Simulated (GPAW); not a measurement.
# I K edge of the forms of AgI

How far does the I K near-edge structure depend on which form of AgI is probed?

Each spectrum comes from a core-hole supercell calculation (GPAW, LDA, full core hole (charged cell), supercells with 7.4 to 7.9 Å between holes, Gaussian full width 10.6 eV). Logs are left out.

The database entry behind the starting cell differs from later determinations by our own check (about 0.3 % short), so it need not match the best structure at ambient conditions.

### 1. The absorbers

| crystal | absorber's surroundings | first and strongest maxima up to 27 eV above its own zero, eV (height) |
| --- | --- | --- |
| AgI (Fm-3m) | 6 Ag at 3.03 Å (octahedral, site symmetry m-3m) | 7.4 eV (1.09) and 24.2 eV (1.32) |
| AgI (F-43m) | 4 Ag at 2.80 Å (tetrahedral, site symmetry -43m) | no clear maximum |

Volume per atom: 27.91 Å³ (Fm-3m) and 33.90 Å³ (F-43m).

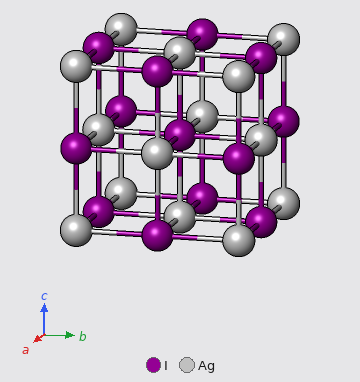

AgI (Fm-3m) (iodine purple, silver light grey). Some periodic images of atoms are drawn too.

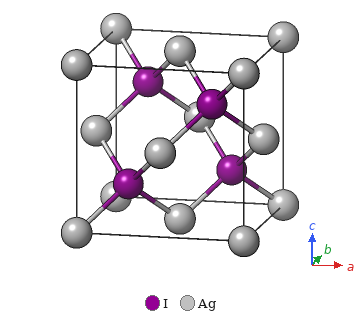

AgI (F-43m) (iodine purple, silver light grey). Bonds to atoms that aren't drawn are left out. Some periodic images of atoms are drawn too.

### 2. The spectra

Energy from each crystal's own zero; each curve has a mean of 1 over its first 20 eV:

```tsv
E (eV)	AgI Fm-3m	AgI F-43m
-2.0	0.30	0.33
-0.5	0.45	0.48
1.0	0.63	0.65
2.5	0.81	0.81
4.0	0.95	0.93
5.5	1.05	1.02
7.0	1.09	1.06
8.5	1.08	1.07
10.0	1.04	1.06
11.5	1.01	1.06
13.0	1.00	1.06
14.5	1.01	1.07
16.0	1.06	1.08
17.5	1.12	1.09
19.0	1.18	1.10
20.5	1.24	1.11
22.0	1.29	1.12
23.5	1.32	1.13
25.0	1.32	1.14
26.5	1.29	1.16
28.0	1.25	1.16
29.5	1.20	1.17
31.0	1.15	1.16
```

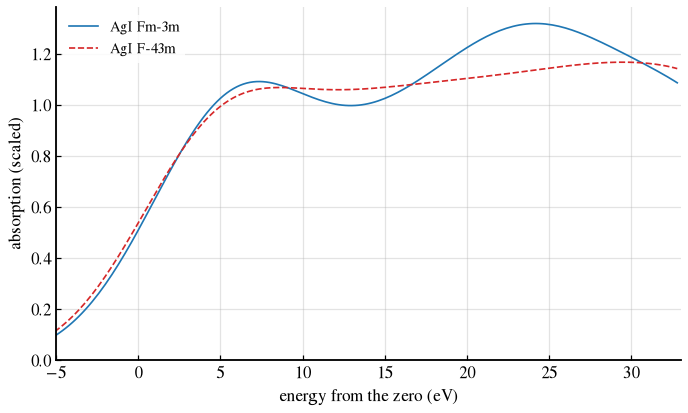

The I K edges.

### 3. Reading

After the best relative shift (up to 4 eV allowed) the shapes differ by 9 % r.m.s. (of the curve's own r.m.s. level). Between 0 and 27 eV on the axis shown, they part most near 23.4 eV, where AgI (Fm-3m) is higher by 0.2. On this measure the closest forms look alike, so telling them apart would rest on single features. How much of a difference is left by the finite cells wasn't tested for these crystals. A K edge sees empty p states on the absorber.

The script folds with a Gaussian, whereas the core hole's own line is a Lorentzian, so the onset is too steep and the first peak too high. Lifetime broadening is put in by hand, and intensities beyond about 20 eV depend on it. The structures are entries of the Crystallography Open Database, used as given.

Measured cost of this study's runs, whether or not they are used above (GPAW, LDA, AgI, cutoff 430 eV), all on 4 MPI ranks of Arm Neoverse V2, shared host:

| run | atoms | k-mesh | spectrum's k-mesh | empty bands | core hole | runs | wall time |
| --- | --- | --- | --- | --- | --- | --- | --- |
| SCF | 2 | 7×7×7 | – | – | – | 2 | 4.5 to 5.4 s each |
| SCF | 12 | 3×3×3 | – | – | – | 1 | 60 s |
| core-level spectrum | 12 | 3×3×3 | 3×3×3 | 244 | FCH | 1 | 5.4 min |
| SCF | 12 | 2×2×2 | – | – | – | 2 | 22 s each |
| core-level spectrum | 12 | 2×2×2 | 2×2×2 | 202 | FCH | 1 | 2.3 min |

[Logs are printed without paths, hosts, clocks, repeated set-up lines and the standing remarks that a program may print on its own settings, such as how far it seeks lower states.]

[Hosts, paths, dates, database ids (printed as entryN), source tags and the programs' standing remarks are cut or masked in the printed files.]
